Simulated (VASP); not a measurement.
# Lattice of Re2C across functionals and dispersion corrections, part 2 of 3

How much does the cell of Re2C depend on the functional? The start is a computed cell from the Materials Project.

VASP 6.6.1, plane waves and PAW; the level of theory is named at each step.

Still holding for the runs below: The k-mesh is coarse for a metal.

So far. Step 2 (Relaxation with LDA): It ends with a largest force of 0.008 eV/Å and a pressure of -0.05 GPa. The conventional cell has a = 2.832 and c = 9.813 Å.

### 3. Relaxation with PBEsol

This step: PBEsol; plane waves and PAW (Re, C) (VASP 6.6.1).

PBEsol restores the gradient expansion of exchange and is tuned for the cells of solids.

File INCAR:

```
SYSTEM = Re2C
PREC = Accurate
ENCUT = 560
EDIFF = 1E-06
NELM = 100
ISMEAR = -1
SIGMA = 0.05
LREAL = .FALSE.
ALGO = Normal
GGA = PS
NBANDS = 24
LASPH = .TRUE.
LORBIT = 11
LWAVE = .FALSE.
LCHARG = .FALSE.
KPAR = 4
IBRION = 2
NSW = 60
ISIF = 3
EDIFFG = -0.01
```

File POSCAR:

```
Re2C
1.0
    2.8557741595      0.0000000000      0.0000000000
   -1.4278870797      2.4731729696      0.0000000000
    0.0000000000      0.0000000000      9.8628597200
Re C
4 2
Direct
    0.3333333300      0.6666666700      0.6083498100
    0.6666666700      0.3333333300      0.1083498100
    0.6666666700      0.3333333300      0.3916501900
    0.3333333300      0.6666666700      0.8916501900
    0.3333333300      0.6666666700      0.2500000000
    0.6666666700      0.3333333300      0.7500000000
```

File KPOINTS:

```
Automatic mesh
0
Gamma
9 9 3
0 0 0
```

The projector-augmented-wave data sets are Re and C (PBE family, release 64).

Run with:

```sh
mpirun -np 4 vasp_std
```

The program printed:

```text
[banner, memory and clock lines left out]
running    4 mpi-ranks, on    1 nodes
 distrk:  each k-point on    1 cores,    4 groups
 distr:  one band on    1 cores,    1 groups

 POSCAR found type information on POSCAR ReC
 POSCAR found :  2 types and       6 ions
 [... a notice as in an earlier step ...]

 LDA part: xc-table for (Slater+PW92), standard interpolation
 POSCAR, INCAR and KPOINTS ok, starting setup
 FFT: planning ... GRIDC
 FFT: planning ... GRID_SOFT
 FFT: planning ... GRID
 WAVECAR not read
 entering main loop
       N       E                     dE             d eps       ncg     rms          rms(c)
DAV:   1     0.260556432304E+03    0.26056E+03   -0.16639E+04  2160   0.193E+03
DAV:   2    -0.364801962660E+02   -0.29704E+03   -0.27620E+03  2216   0.763E+02
DAV:   3    -0.751914804446E+02   -0.38711E+02   -0.36524E+02  2168   0.384E+02
DAV:   4    -0.795464483656E+02   -0.43550E+01   -0.40637E+01  2000   0.975E+01
DAV:   5    -0.800048158379E+02   -0.45837E+00   -0.45115E+00  2120   0.234E+01    0.791E+01
DAV:   6    -0.740217059817E+02    0.59831E+01   -0.34381E+01  2272   0.863E+01    0.242E+01
DAV:   7    -0.733697750498E+02    0.65193E+00   -0.56091E+00  1968   0.240E+01    0.110E+01
DAV:   8    -0.733073363910E+02    0.62439E-01   -0.71509E-01  1960   0.157E+01    0.655E-01
DAV:   9    -0.732846806973E+02    0.22656E-01   -0.14638E-01  2168   0.456E+00    0.424E-01
DAV:  10    -0.732835921900E+02    0.10885E-02   -0.23300E-02  2088   0.201E+00    0.443E-01
DAV:  11    -0.732827936502E+02    0.79854E-03   -0.64442E-03  2200   0.113E+00    0.147E-01
DAV:  12    -0.732827891327E+02    0.45175E-05   -0.11088E-03  1928   0.402E-01    0.105E-01
DAV:  13    -0.732827433372E+02    0.45796E-04   -0.13209E-04  2120   0.171E-01    0.423E-02
DAV:  14    -0.732827331479E+02    0.10189E-04   -0.11681E-04  2224   0.956E-02    0.784E-03
DAV:  15    -0.732827324949E+02    0.65297E-06   -0.29154E-06  1280   0.359E-02
   1 F= -.73282732E+02 E0= -.73273160E+02  d E =-.732827E+02
 curvature:   0.00 expect dE= 0.000E+00 dE for cont linesearch  0.000E+00
 trial: gam= 0.00000 g(F)=  0.795E-03 g(S)=  0.170E+00 ort = 0.000E+00 (trialstep = 0.100E+01)
 search vector abs. value=  0.171E+00
 bond charge predicted
       N       E                     dE             d eps       ncg     rms          rms(c)
DAV:   1    -0.732661401020E+02    0.16593E-01   -0.34362E+01  1352   0.279E+02    0.204E+01
DAV:   2    -0.731303908968E+02    0.13575E+00   -0.45683E-01  1760   0.187E+01    0.725E+00
DAV:   3    -0.730661798895E+02    0.64211E-01   -0.10470E-01  1896   0.880E+00    0.457E-01
DAV:   4    -0.730629542131E+02    0.32257E-02   -0.11112E-02  2040   0.151E+00    0.443E-01
DAV:   5    -0.730628664783E+02    0.87735E-04   -0.14779E-03  2096   0.592E-01    0.232E-01
DAV:   6    -0.730629220468E+02   -0.55568E-04   -0.29286E-04  2256   0.314E-01    0.533E-02
DAV:   7    -0.730629310881E+02   -0.90413E-05   -0.27067E-05  2016   0.724E-02    0.834E-03
DAV:   8    -0.730629329766E+02   -0.18885E-05   -0.18378E-06  1208   0.575E-02    0.214E-03
DAV:   9    -0.730629325986E+02    0.37801E-06   -0.52525E-07  1128   0.195E-02
   2 F= -.73062933E+02 E0= -.73053865E+02  d E =0.219800E+00
[...]
3 F= -.73302665E+02 E0= -.73293184E+02  d E =-.199322E-01
[...]
4 F= -.73302674E+02 E0= -.73293195E+02  d E =-.199416E-01
[...]
5 F= -.73302668E+02 E0= -.73293191E+02  d E =-.199355E-01
[...]
6 F= -.73302184E+02 E0= -.73293031E+02  d E =0.483711E-03
[...]
7 F= -.73303439E+02 E0= -.73294101E+02  d E =-.771285E-03
[...]
8 F= -.73303391E+02 E0= -.73294046E+02  d E =0.479015E-04
 trial-energy change:    0.000048  1 .order    0.000038   -0.000096    0.000171
 step:   0.2326(harm=  0.2701)  dis= 0.00014  next Energy=   -73.303454 (dE=-0.145E-04)
 bond charge predicted
       N       E                     dE             d eps       ncg     rms          rms(c)
DAV:   1    -0.733034741631E+02   -0.82405E-04   -0.56084E-03  1736   0.283E+00    0.216E-01
DAV:   2    -0.733034612839E+02    0.12879E-04   -0.12541E-04  1952   0.195E-01    0.798E-02
DAV:   3    -0.733034537176E+02    0.75664E-05   -0.18139E-05  1848   0.101E-01    0.492E-03
DAV:   4    -0.733034536322E+02    0.85338E-07   -0.16652E-06  1072   0.194E-02
   9 F= -.73303454E+02 E0= -.73294113E+02  d E =-.143264E-04
 curvature:  -0.13 expect dE=-0.163E-05 dE for cont linesearch -0.816E-11
 trial: gam= 0.09430 g(F)=  0.633E-05 g(S)=  0.578E-05 ort = 0.880E-07 (trialstep = 0.648E+00)
 search vector abs. value=  0.133E-04
 reached required accuracy - stopping structural energy minimisation
```

The job ended after 92 s (4 MPI ranks of Intel Xeon Platinum 8259CL at 2.50GHz (Skylake/Cascade Lake), shared host; peak memory 0.95 GiB; 6.1 min of CPU time).

From OUTCAR (step 3):

```text
 Found     24 irreducible k-points:

   NELECT =      36.0000    total number of electrons

 E-fermi :   8.8250

 k-point     1 :       0.0000    0.0000    0.0000
  band No.  band energies     occupation
    ...
     14       6.7826      2.00000
     15       6.7826      2.00000
     16       6.8769      2.00000
     17       6.8769      2.00000
     18       6.9314      2.00000
     19       9.0985      0.00839
     20       9.1864      0.00145
     21       9.1864      0.00145
     22       9.3324      0.00008
     23       9.3324      0.00008
    ...

 k-point     2 :       0.1111    0.0000    0.0000
  band No.  band energies     occupation
    ...
     15       6.7316      2.00000
     16       6.8075      2.00000
     17       6.8191      2.00000
     18       7.2082      2.00000
     19       7.6869      2.00000
     20       9.1739      0.00186
     21       9.1841      0.00152
     22       9.5636      0.00000
     23      10.3588      0.00000
     24      10.7922      0.00000

  Total       -0.0189558     -0.0189558     -0.0008424     -0.0000000      0.0000000     -0.0000000
  in kB       -0.4424641     -0.4424641     -0.0196621     -0.0000000      0.0000000     -0.0000000
  external PRESSURE =      -0.3015301 kB  Pullay stress =       0.0000000 kB

  energy-cutoff  :      560.00
  volume of cell :       68.64
      direct lattice vectors                 reciprocal lattice vectors
     2.838348977 -0.000000000  0.000000000     0.352317494  0.203410600  0.000000000
    -1.419174489  2.458082319 -0.000000000     0.000000000  0.406821201  0.000000000
    -0.000000000 -0.000000000  9.838116744    -0.000000000  0.000000000  0.101645470

 POSITION                                       TOTAL-FORCE (eV/Angst)
 -----------------------------------------------------------------------------------
     -0.00000      1.63872      5.98314        -0.000000     -0.000000      0.005727
      1.41917      0.81936      1.06408        -0.000000     -0.000000      0.005727
      1.41917      0.81936      3.85498         0.000000      0.000000     -0.005727
     -0.00000      1.63872      8.77404         0.000000      0.000000     -0.005727
     -0.00000      1.63872      2.45953         0.000000     -0.000000      0.000000
      1.41917      0.81936      7.37859         0.000000      0.000000      0.000000
 -----------------------------------------------------------------------------------
    total drift:                               -0.000001      0.000001     -0.000000

  FREE ENERGIE OF THE ION-ELECTRON SYSTEM (eV)
  ---------------------------------------------------
  free  energy   TOTEN  =       -73.3034536322 eV

  energy  without entropy=      -73.2847715116  energy(sigma->0) =      -73.29411257

 total charge
# of ion       s       p       d       tot
------------------------------------------
    1        0.595   0.772   4.949   6.315
    2        0.595   0.772   4.949   6.315
    3        0.595   0.772   4.949   6.315
    4        0.595   0.772   4.949   6.315
    5        0.851   1.535   0.000   2.387
    6        0.851   1.535   0.000   2.387
--------------------------------------------------
tot          4.082   6.157  19.796  30.035

[... 9 parts as in an earlier step ...]

[... 5 further parts left out ...]
```

CONTCAR:

```
Re2C
   1.00000000000000
     2.8383489771466688   -0.0000000000003518    0.0000000000000000
    -1.4191744885239439    2.4580823190165813   -0.0000000000000000
    -0.0000000000000000   -0.0000000000000000    9.8381167437936714
  Re              C
     4     2
Direct
     0.3333333300000021    0.6666666699999979    0.6081590350747170
     0.6666666699999979    0.3333333300000021    0.1081590350747171
     0.6666666699999979    0.3333333300000021    0.3918409649252830
     0.3333333300000021    0.6666666699999979    0.8918409649252830
     0.3333333300000021    0.6666666699999979    0.2500000000000000
     0.6666666699999979    0.3333333300000021    0.7500000000000000
```

The PAW data sets were made with PBE, which is usual practice but a small mismatch for other functionals.

Step by step:

```tsv
step	energy less that of the first step (eV)	largest force (eV/Å)	pressure (GPa)	volume (Å³)
1	0.0000	0.0642	-6.07	69.66
2	0.2198	0.0838	24.39	65.32
3	-0.0199	0.0718	-0.01	68.66
4	-0.0199	0.0726	0.08	68.64
5	-0.0199	0.0721	0.21	68.62
6	-0.0195	0.1178	0.00	68.61
7	-0.0207	0.0128	0.14	68.62
8	-0.0207	0.0083	-0.32	68.69
9	-0.0207	0.0057	-0.03	68.64
```

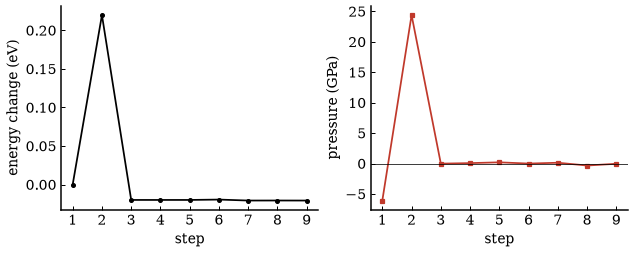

Energy and pressure along the relaxation.

```tsv
conventional cell, symmetrised	before	after	change
a (Å)	2.856	2.838	-0.6 %
b (Å)	2.856	2.838	-0.6 %
c (Å)	9.863	9.838	-0.3 %
volume (Å³/atom)	11.61	11.44	-1.5 %
```

The relaxed structure:

```xyz
6
Lattice="2.8383 0.0000 0.0000 -1.4192 2.4581 0.0000 0.0000 0.0000 9.8381" Properties=species:S:1:pos:R:3 pbc="T T T"
Re    0.0000    1.6387    5.9831
Re    1.4192    0.8194    1.0641
Re    1.4192    0.8194    3.8550
Re    0.0000    1.6387    8.7740
C     0.0000    1.6387    2.4595
C     1.4192    0.8194    7.3786
```

This step gave:

```
free energy (TOTEN)             : -73.3035 eV
energy at zero smearing         : -73.2941 eV
Fermi energy                    : 8.825 eV
pressure                        : -0.03015 GPa
SCF cycles over all ionic steps : 60
```

It ends at 11.44 Å³/atom, -1.5 % from the start, with -0.03 GPa left. The conventional cell has a = 2.838 and c = 9.838 Å.

### 4. Relaxation with r2SCAN

This step: r2SCAN; plane waves and PAW (Re, C) (VASP 6.6.1).

r2SCAN adds the kinetic-energy density, costs more than a GGA and is run with LASPH.

INCAR, as its differences from that of step 3:

```diff
@@ -9,5 +9,5 @@
 ALGO = Normal
-GGA = PS
+METAGGA = R2SCAN
+LASPH = .TRUE.
 NBANDS = 24
-LASPH = .TRUE.
 LORBIT = 11
```

POSCAR is that of step 3.

KPOINTS is that of step 3.

Run with:

```sh
mpirun -np 4 vasp_std
```

The program printed:

```text
[banner, memory and clock lines left out]
running    4 mpi-ranks, on    1 nodes
[...]
[... a notice as in an earlier step ...]

 LDA part: xc-table for (None), standard interpolation
 POSCAR, INCAR and KPOINTS ok, starting setup
[...]
entering main loop
       N       E                     dE             d eps       ncg     rms          rms(c)
DAV:   1     0.127611948704E+03    0.12761E+03   -0.17226E+04  2112   0.202E+03
DAV:   2    -0.189792490669E+03   -0.31740E+03   -0.29524E+03  2192   0.803E+02
DAV:   3    -0.231561180325E+03   -0.41769E+02   -0.39325E+02  2152   0.415E+02
DAV:   4    -0.237169652206E+03   -0.56085E+01   -0.54122E+01  2040   0.102E+02
[...]
DAV:  14    -0.230020599809E+03    0.18826E-04   -0.11637E-04  2248   0.122E-01    0.551E-03
DAV:  15    -0.230020599306E+03    0.50311E-06   -0.11812E-05  1664   0.445E-02    0.115E-02
DAV:  16    -0.230020598650E+03    0.65557E-06   -0.73698E-07  1152   0.262E-02
   1 F= -.23002060E+03 E0= -.23001096E+03  d E =-.230021E+03
[... from here on, the cycles between the ionic steps are left out ...]
   2 F= -.23000727E+03 E0= -.22999814E+03  d E =0.133314E-01
   3 F= -.23002304E+03 E0= -.23001354E+03  d E =-.243867E-02
   4 F= -.23002246E+03 E0= -.23001313E+03  d E =0.581400E-03
   5 F= -.23002320E+03 E0= -.23001375E+03  d E =-.160892E-03
[...]
reached required accuracy - stopping structural energy minimisation
```

Elapsed: 2.8 min, on 4 MPI ranks; peak memory 0.99 GiB.

OUTCAR, selected parts (step 4):

```text
  Total        0.0134834      0.0134834      0.0170565      0.0000000     -0.0000000     -0.0000000
  in kB        0.3113611      0.3113611      0.3938708      0.0000000     -0.0000000     -0.0000000
  external PRESSURE =       0.3388644 kB  Pullay stress =       0.0000000 kB

 POSITION                                       TOTAL-FORCE (eV/Angst)
 -----------------------------------------------------------------------------------
     -0.00000      1.64585      5.99422         0.000000     -0.000000     -0.001151
      1.42535      0.82293      1.06495        -0.000000      0.000000     -0.001151
      1.42535      0.82293      3.86432         0.000000      0.000000      0.001151
     -0.00000      1.64585      8.79359         0.000000      0.000000      0.001151
     -0.00000      1.64585      2.46464        -0.000000     -0.000000      0.000000
      1.42535      0.82293      7.39391         0.000000      0.000000      0.000000
 -----------------------------------------------------------------------------------
    total drift:                               -0.000001      0.000001     -0.000000

  FREE ENERGIE OF THE ION-ELECTRON SYSTEM (eV)
  ---------------------------------------------------
  free  energy   TOTEN  =      -230.0231982128 eV

  energy  without entropy=     -230.0043094325  energy(sigma->0) =     -230.01375382

[... 2 parts as in an earlier step ...]

[... 2 further parts left out ...]
[key lines of the parts left out:]
E-fermi :   8.6792
```

Relaxation path:

```tsv
step	energy less that of the first step (eV)	largest force (eV/Å)	pressure (GPa)	volume (Å³)
1	0.0000	0.1715	-1.53	69.66
2	0.0133	0.2617	5.18	68.55
3	-0.0024	0.0530	0.33	69.34
4	-0.0019	0.1129	-0.62	69.47
5	-0.0026	0.0012	0.03	69.38
```

```tsv
conventional cell, symmetrised	before	after	change
a (Å)	2.856	2.851	-0.2 %
b (Å)	2.856	2.851	-0.2 %
c (Å)	9.863	9.859	-0.0 %
volume (Å³/atom)	11.61	11.56	-0.4 %
```

Final coordinates:

```
Re C
1.0
     2.85070    0.00000    0.00000
    -1.42535    2.46878    0.00000
     0.00000    0.00000    9.85854
Re C
4 2
Cartesian
  0.0000 1.6459 5.9942
  1.4253 0.8229 1.0650
  1.4253 0.8229 3.8643
  0.0000 1.6459 8.7936
  0.0000 1.6459 2.4646
  1.4253 0.8229 7.3939
```

It ends at 11.56 Å³/atom, -0.4 % from the start, with 0.03 GPa left. The conventional cell has a = 2.851 and c = 9.859 Å.

### 5. Relaxation with r2SCAN + rVV10

This step: r2SCAN with rVV10; plane waves and PAW (Re, C) (VASP 6.6.1).

LUSE_VDW switches on a nonlocal correlation term for dispersion.

INCAR, as its differences from that of step 4:

```diff
@@ -10,2 +10,6 @@
 METAGGA = R2SCAN
+LUSE_VDW = .TRUE.
+IVDW_NL = 2
+BPARAM = 11.95
+CPARAM = 0.0093
 LASPH = .TRUE.
```

POSCAR is that of step 4.

KPOINTS is that of step 4.

Run with:

```sh
mpirun -np 4 vasp_std
```

The program printed:

```text
[banner, memory and clock lines left out]
running    4 mpi-ranks, on    1 nodes
[...]
|                                                                             |
|               ----> ADVICE to this user running VASP <----                  |
|                                                                             |
|     You have switched on vdW-DFT.                                           |
|     This routine was written and supplied by Jiri Klimes. We recommend      |
|     that you carefully read and cite the following publications:            |
|       J. Klimes, D.R. Bowler, A. Michelides                                 |
|          J. Phys.: Cond Matt. 22 022201 (2010)                              |
|       J. Klimes, D.R. Bowler, A. Michelides                                 |
|          Phys. Rev. B. 83, 195131 (2011)                                    |
|     and references therein.                                                 |
|                                                                             |

[...]
DAV:  15    -0.229551375283E+03    0.42886E-06   -0.12047E-05  1648   0.443E-02    0.122E-02
Total rVV10 correction in eV:      0.4687344    54.6325316
Total rVV10 correction in eV:      0.4687344    54.6325316
Total rVV10 correction in eV:      0.4687344    54.6325316
Total rVV10 correction in eV:      0.4687344    54.6325316
DAV:  16    -0.229551374639E+03    0.64422E-06   -0.74754E-07  1152   0.268E-02
Total rVV10 correction in eV:      0.4687237    54.6325316
Total rVV10 correction in eV:      0.4687237    54.6325316
Total rVV10 correction in eV:      0.4687237    54.6325316
Total rVV10 correction in eV:      0.4687237    54.6325316
Total rVV10 correction in eV:      0.4687270    54.6325316
Total rVV10 correction in eV:      0.4687270    54.6325316
Total rVV10 correction in eV:      0.4687270    54.6325316
Total rVV10 correction in eV:      0.4687270    54.6325316
   1 F= -.22955137E+03 E0= -.22954172E+03  d E =-.229551E+03
[... from here on, the cycles between the ionic steps are left out ...]
   2 F= -.22950660E+03 E0= -.22949753E+03  d E =0.447708E-01
   3 F= -.22955698E+03 E0= -.22954746E+03  d E =-.560940E-02
   4 F= -.22955627E+03 E0= -.22954699E+03  d E =0.715758E-03
   5 F= -.22955735E+03 E0= -.22954792E+03  d E =-.364637E-03
[...]
reached required accuracy - stopping structural energy minimisation
```

Run time: 9.1 min. Hardware: 4 MPI ranks; peak memory 1.6 GiB.

Parts of OUTCAR (step 5):

```text
  Total       -0.0034085     -0.0034085      0.0171377     -0.0000000      0.0000000      0.0000000
  in kB       -0.0789462     -0.0789462      0.3969323     -0.0000000      0.0000000      0.0000000
  external PRESSURE =       0.0796800 kB  Pullay stress =       0.0000000 kB

 POSITION                                       TOTAL-FORCE (eV/Angst)
 -----------------------------------------------------------------------------------
     -0.00000      1.64388      5.99030         0.000000     -0.000000     -0.001427
      1.42364      0.82194      1.06397        -0.000000      0.000000     -0.001427
      1.42364      0.82194      3.86235        -0.000000      0.000000      0.001427
     -0.00000      1.64388      8.78867         0.000000     -0.000000      0.001427
     -0.00000      1.64388      2.46316        -0.000000     -0.000000     -0.000000
      1.42364      0.82194      7.38949         0.000000     -0.000000     -0.000000
 -----------------------------------------------------------------------------------
    total drift:                               -0.000001      0.000001     -0.000000

  FREE ENERGIE OF THE ION-ELECTRON SYSTEM (eV)
  ---------------------------------------------------
  free  energy   TOTEN  =      -229.5573486759 eV

  energy  without entropy=     -229.5384857584  energy(sigma->0) =     -229.54791722

[... 2 parts as in an earlier step ...]

[... 2 further parts left out ...]
[key lines of the parts left out:]
E-fermi :   8.7194
```

The steps of the relaxation:

```tsv
step	energy less that of the first step (eV)	largest force (eV/Å)	pressure (GPa)	volume (Å³)
1	0.0000	0.1842	-2.81	69.66
2	0.0448	0.2617	10.21	67.62
3	-0.0056	0.0808	0.30	69.14
4	-0.0049	0.1427	-0.50	69.23
5	-0.0060	0.0014	0.01	69.17
```

```tsv
conventional cell, symmetrised	before	after	change
a (Å)	2.856	2.847	-0.3 %
b (Å)	2.856	2.847	-0.3 %
c (Å)	9.863	9.853	-0.1 %
volume (Å³/atom)	11.61	11.53	-0.7 %
```

The relaxed structure:

```
Re C
1.0
     2.84728    0.00000    0.00000
    -1.42364    2.46582    0.00000
     0.00000    0.00000    9.85265
Re C
4 2
Direct
  0.33333 0.66667 0.60799
  0.66667 0.33333 0.10799
  0.66667 0.33333 0.39201
  0.33333 0.66667 0.89201
  0.33333 0.66667 0.25000
  0.66667 0.33333 0.75000
```

It ends at 11.53 Å³/atom, -0.7 % from the start, with 0.01 GPa left. The conventional cell has a = 2.847 and c = 9.853 Å. Against plain r2SCAN, the dispersion term moves a by -0.1 % and c by -0.1 %.

(Part 2 of 3 ends here.)

[Lines on the potential files, build, host, timing and source positions are cut from VASP's logs without a mark.]

[Logs are printed without paths, hosts, clocks, repeated set-up lines and the standing remarks that a program may print on its own settings, such as how far it seeks lower states.]

[Hosts, paths, dates, database ids (printed as entryN), source tags and the programs' standing remarks are cut or masked in the printed files.]

[A measured line is paired with the nearest computed mode of its activity, which favours agreement.]

[In band tables of VASP the shares of atoms and orbitals are scaled to a sum of 1 inside the atoms' spheres.]
